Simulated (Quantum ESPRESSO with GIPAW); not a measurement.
# Reading a static ¹³C powder pattern: LiCN

LiCN in the orthorhombic space group Pnma. The magnetic shielding tensors come from a GIPAW calculation (PBE, Quantum ESPRESSO), after the atoms had been relaxed in the given cell. A straight line, fitted to 5 measured shifts of other solids with a scatter of 1.3 ppm, turns shielding into shift; the zero is tetramethylsilane. The plot shows what the C site would give in a powder that doesn't spin, from the shielding tensor alone; couplings to other nuclei are left out, and 5.8 ppm of broadening is added. The tensor is scaled by the slope of the line, as the shift is.

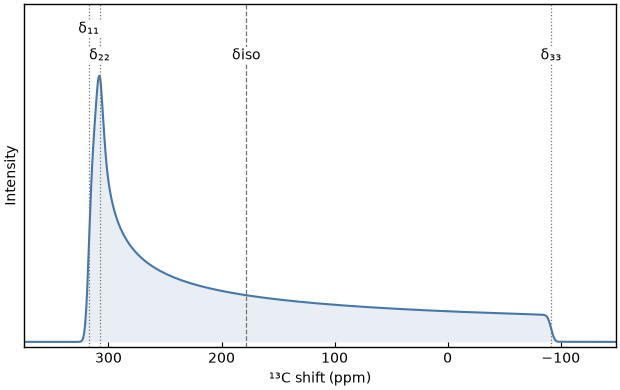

Each C atom has one N at 1.18 Å. The pattern begins at δ₁₁ = 317.4 ppm, peaks at δ₂₂ = 307.8 ppm and ends at δ₃₃ = −91.5 ppm: the shifts with the field along each of the tensor's own axes. The span is 408.9 ppm. Fast spinning at the magic angle would gather all this into one line at the mean, 177.9 ppm. The most shielded direction (δ₃₃) points along the short bond to N.

Measured cost of this study's runs, whether or not they are used above (PBE, LiCN, 12 atoms, k-mesh 3×6×3, cutoff 55 Ry), all on 4 MPI ranks of Arm Neoverse V1, shared host:

| program | run | wall time |
| --- | --- | --- |
| Quantum ESPRESSO | SCF | 56 s |
| Quantum ESPRESSO's gipaw.x | NMR shieldings | 11 min |

Each time is that of one step. Some steps read the files of earlier runs, which need not all be listed here.

[This study's Quantum ESPRESSO runs used a patched development version (8.0dev).]
